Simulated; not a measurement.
# How silver reflects light

Silver (Ag), cubic, space group Fm3̄m (No. 225); a = 4.085 Å. The response was computed with PBEsol and spin–orbit coupling, from independent transitions between the bands, on a mesh of 18 × 18 × 18 k-points with the bands interpolated in between. The carriers enter as a Drude term with a damping of 0.05 eV, which is set by hand.

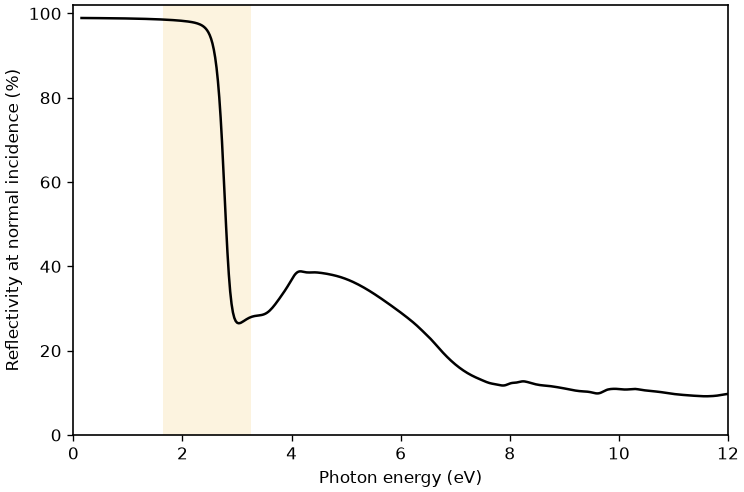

At 0.5 eV the metal reflects 99 % of the light. Within the visible range (shaded) the value runs between 27 and 99 %. Reflectivity falls under one half at 2.8 eV. The carriers alone would have a plasma energy of 9.1 eV; transitions between bands shape the curve as well. The steepest fall, near 2.8 eV, comes with transitions from the filled d bands. PBEsol puts these too close to the Fermi level, so a measured curve falls at a higher energy.

Local fields are left out.

The run (SCF, optical response and bands, PBEsol, spin-orbit, Ag, 1 atom, k-mesh 12×12×12, cutoff 420 eV, dense mesh 18×18×18) took 25 s on 4 threads of Intel Xeon at 2.60GHz (Ice Lake), shared host.
